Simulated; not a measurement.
# Heat capacity of SnSe₂ from its phonons

SnSe₂ in the trigonal space group P3̄m1, with a = 3.818 Å and c = 6.156 Å. The phonons behind the curve were computed with PBEsol by linear response on a 4 × 4 × 2 mesh of wavevectors (a plane-wave cutoff of 420 eV and 12 × 12 × 6 k-points), at the computed lattice constants.

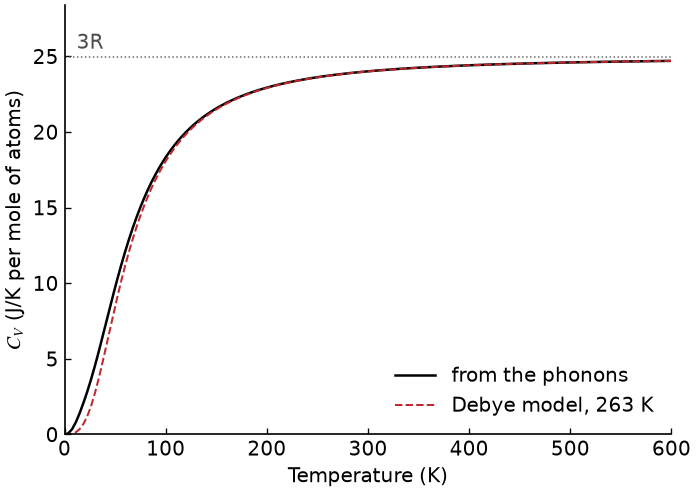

At 300 K the heat capacity is 24.0 J/K per mole of atoms, 96 % of the classical 3R = 24.9. Half of 3R is reached at 62 K and 90 % at 178 K. The highest phonon frequency is 252 cm⁻¹, which corresponds to 362 K: far below that temperature the stiffest modes are hardly excited. The dashed line is a Debye model with 263 K, taken from the second moment of the spectrum. It departs most near 30 K, where it is 1.8 J/K lower than the sum over the computed modes. All of this is harmonic, at constant volume.

Its layers are held together partly by dispersion forces, which PBEsol leaves out, so spacings and soft modes between them are uncertain.

Run time: 21 s on 1 × NVIDIA GB200 with 16 threads of Arm Neoverse V2, shared host (DFPT phonons, PBEsol, SnSe2, 3 atoms, k-mesh 12×12×6, cutoff 420 eV, q-mesh 4×4×2).
